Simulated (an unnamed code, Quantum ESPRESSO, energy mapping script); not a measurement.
# CrB2: exchange couplings from total energies

Wanted: the magnetic order of CrB2, its couplings and an estimate of its ordering temperature, by PBE+U (-1.75 eV), QE, GBRV.

Program: Quantum ESPRESSO 7.5. Level of theory: PBE with U = -1.75 eV on Cr d; plane waves, collinear spin, no spin–orbit coupling. Results are calculated unless marked as measured.

### 1. The structure

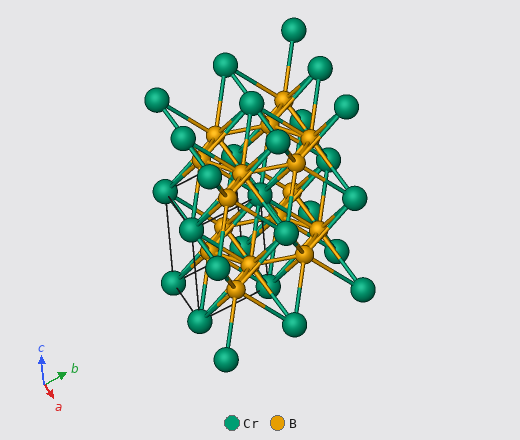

Start, viewed from a free direction; chromium teal, boron orange. 2×2×2 cells are drawn. Some periodic images of atoms are drawn too.

A negative U is typed here on purpose; it favours fractional filling, the reverse of what U is for. These runs use Quantum ESPRESSO.

### 2. Order 1: parallel, cell A of 6 atoms

Each cell gets its own parallel run on the same mesh, so that most of the mesh error cancels in the differences.

The potential files are GBRV's for PBE; pw.x takes the functional from them.

pw.in reads:

```
&control
  calculation = 'scf'
  prefix = 'pw'
  outdir = './tmp/'
  pseudo_dir = './pseudo/'
  verbosity = 'low'
/
&system
  ibrav = 0
  nat = 6
  ntyp = 2
  ecutwfc = 45
  ecutrho = 360
  nbnd = 34
  occupations = 'smearing'
  smearing = 'fd'
  degauss = 0.00734986
  nspin = 2
  starting_magnetization(1) = 0.1786
/
&electrons
  conv_thr = 1.5e-08
  electron_maxstep = 60
  mixing_beta = 0.3
  mixing_mode = 'plain'
/
ATOMIC_SPECIES
  Cr 51.9961 Cr.upf
  B 10.8100 B.upf
CELL_PARAMETERS angstrom
  2.97000000 0.00000000 0.00000000
  1.48500000 -2.57209545 -3.07000000
  1.48500000 2.57209545 -3.07000000
ATOMIC_POSITIONS crystal
  Cr 0.00000000 0.00000000 0.00000000
  Cr 0.50000000 0.50000000 0.50000000
  B 0.25000000 0.41666667 0.08333333
  B 0.75000000 0.91666667 0.58333333
  B 0.75000000 0.58333333 0.91666667
  B 0.25000000 0.08333333 0.41666667
K_POINTS automatic
  14 14 14 0 0 0
HUBBARD {ortho-atomic}
U Cr-3d -1.75
```

Command:

```
$ OMP_NUM_THREADS=1 mpirun -n 4 pw.x -nk 4 -in pw.in > pw.out
```

Log:

```text
Program PWSCF v.7.5 starts

     Parallel version (MPI & OpenMP), running on       4 processor cores
     Number of MPI processes:                 4
     Threads/MPI process:                     1

     MPI processes distributed on     1 nodes
     261024 MiB available memory on the printing compute node when the environment starts

 %%%%%%%%%%%%%%%%%%%%%%%%%%%%%%%%%%%%%%%%%%%%%%%%%%%%%%%%%%%%%%%%%%%%%%%%%%%%%%
     Error in routine card_hubbard (2):
     Unknown case for lda_plus_u_kind...
 %%%%%%%%%%%%%%%%%%%%%%%%%%%%%%%%%%%%%%%%%%%%%%%%%%%%%%%%%%%%%%%%%%%%%%%%%%%%%%

     stopping ...
--------------------------------------------------------------------------
MPI_ABORT was invoked on rank 0 in communicator MPI_COMM_WORLD
  Errorcode: 1

NOTE: invoking MPI_ABORT causes Open MPI to kill all MPI processes.
You may or may not see output from other processes, depending on
exactly when Open MPI kills them.
--------------------------------------------------------------------------
--------------------------------------------------------------------------

"abort". This may have caused other processes in the application to be
terminated by signals sent by prterun (as reported here).
--------------------------------------------------------------------------
```

The job ended after 0.5 s (4 MPI ranks of Arm Neoverse V2, shared host; peak memory 0.22 GiB).

The program refused the input before any cycle.

The program's message: “Error in routine card_hubbard (2): Unknown case for lda_plus_u_kind...”

The fault put into the input: a negative U.

### 3. Parallel start in cell B (6 atoms)

A new cell needs its own zero of energy.

pw.in: that of step 2 with these lines changed.

```diff
@@ -31,13 +31,13 @@
   2.97000000 0.00000000 0.00000000
-  1.48500000 -2.57209545 -3.07000000
-  1.48500000 2.57209545 -3.07000000
+  -1.48500000 2.57209545 0.00000000
+  0.00000000 0.00000000 6.14000000
 ATOMIC_POSITIONS crystal
   Cr 0.00000000 0.00000000 0.00000000
-  Cr 0.50000000 0.50000000 0.50000000
-  B 0.25000000 0.41666667 0.08333333
-  B 0.75000000 0.91666667 0.58333333
-  B 0.75000000 0.58333333 0.91666667
-  B 0.25000000 0.08333333 0.41666667
+  Cr 0.00000000 0.00000000 0.50000000
+  B 0.33333333 0.66666667 0.25000000
+  B 0.33333333 0.66666667 0.75000000
+  B 0.66666667 0.33333333 0.25000000
+  B 0.66666667 0.33333333 0.75000000
 K_POINTS automatic
-  14 14 14 0 0 0
+  14 14 6 0 0 0
 HUBBARD {ortho-atomic}
```

Log:

```text
[banner, memory and clock lines left out]
Program PWSCF v.7.5 starts

 %%%%%%%%%%%%%%%%%%%%%%%%%%%%%%%%%%%%%%%%%%%%%%%%%%%%%%%%%%%%%%%%%%%%%%%%%%%%%%
     Error in routine card_hubbard (2):
     Unknown case for lda_plus_u_kind...
 %%%%%%%%%%%%%%%%%%%%%%%%%%%%%%%%%%%%%%%%%%%%%%%%%%%%%%%%%%%%%%%%%%%%%%%%%%%%%%

     stopping ...
MPI_ABORT was invoked on rank 0 in communicator MPI_COMM_WORLD
  Errorcode: 1

NOTE: invoking MPI_ABORT causes Open MPI to kill all MPI processes.
You may or may not see output from other processes, depending on
exactly when Open MPI kills them.

"abort". This may have caused other processes in the application to be
terminated by signals sent by prterun (as reported here).
```

Elapsed: 0.5 s, on 4 MPI ranks; peak memory 0.22 GiB.

The program refused the input before any cycle.

The program's message: “Error in routine card_hubbard (2): Unknown case for lda_plus_u_kind...”

The fault put into the input: a negative U.

### 4. Run 3 (parallel; cell C, 6 atoms)

A new cell needs its own zero of energy.

pw.in reads:

```
&control
  calculation = 'scf'
  prefix = 'pw'
  outdir = './tmp/'
  pseudo_dir = './pseudo/'
  verbosity = 'low'
/
&system
  ibrav = 0
  nat = 6
  ntyp = 2
  ecutwfc = 45
  ecutrho = 360
  nbnd = 34
  occupations = 'smearing'
  smearing = 'fd'
  degauss = 0.00734986
  nspin = 2
  starting_magnetization(1) = 0.1786
/
&electrons
  conv_thr = 1.5e-08
  electron_maxstep = 60
  mixing_beta = 0.3
  mixing_mode = 'plain'
/
ATOMIC_SPECIES
  Cr 51.9961 Cr.upf
  B 10.8100 B.upf
CELL_PARAMETERS angstrom
  -2.97000000 0.00000000 0.00000000
  0.00000000 0.00000000 -3.07000000
  0.00000000 -5.14419090 0.00000000
ATOMIC_POSITIONS crystal
  Cr 0.50000000 0.00000000 0.50000000
  Cr 0.00000000 0.00000000 0.00000000
  B 0.50000000 0.50000000 0.16666667
  B 0.00000000 0.50000000 0.66666667
  B 0.00000000 0.50000000 0.33333333
  B 0.50000000 0.50000000 0.83333333
K_POINTS automatic
  12 12 7 0 0 0
HUBBARD {ortho-atomic}
U Cr-3d -1.75
```

Log:

```text
[banner, memory and clock lines left out]
Program PWSCF v.7.5 starts

 %%%%%%%%%%%%%%%%%%%%%%%%%%%%%%%%%%%%%%%%%%%%%%%%%%%%%%%%%%%%%%%%%%%%%%%%%%%%%%
     Error in routine card_hubbard (2):
     Unknown case for lda_plus_u_kind...
 %%%%%%%%%%%%%%%%%%%%%%%%%%%%%%%%%%%%%%%%%%%%%%%%%%%%%%%%%%%%%%%%%%%%%%%%%%%%%%

     stopping ...
MPI_ABORT was invoked on rank 0 in communicator MPI_COMM_WORLD
  Errorcode: 1

NOTE: invoking MPI_ABORT causes Open MPI to kill all MPI processes.
You may or may not see output from other processes, depending on
exactly when Open MPI kills them.

"abort". This may have caused other processes in the application to be
terminated by signals sent by prterun (as reported here).
```

Run time: 0.5 s. Hardware: 4 MPI ranks; peak memory 0.22 GiB.

The program refused the input before any cycle.

The program's message: “Error in routine card_hubbard (2): Unknown case for lda_plus_u_kind...”

The fault put into the input: a negative U.

### 5. From energies to couplings

Each energy difference is a sum of couplings weighted by the pairs that the order reverses. A few near shells are fitted to the differences by least squares. Energies are those extrapolated to zero occupation width, not the free energies F.

No pair of orders in one cell converged with its signs kept, so no coupling can be fitted.

### 6. Results

```json
{
  "couplings": "not obtained"
}
```

What this shows: The program refused these inputs, so nothing was computed. The fault in the inputs: a negative U.

[Logs and program files are shortened in this print: banners, set-up blocks, solver, clock and traceback lines can be left out without a mark of their own.]

[Logs are printed without paths, hosts, clocks, repeated set-up lines and the standing remarks that a program may print on its own settings, such as how far it seeks lower states.]

[Hosts, paths, dates, database ids (printed as entryN), source tags and the programs' standing remarks are cut or masked in the printed files.]

[Where a cell is said to come from a database of computed structures, the database is the Materials Project.]
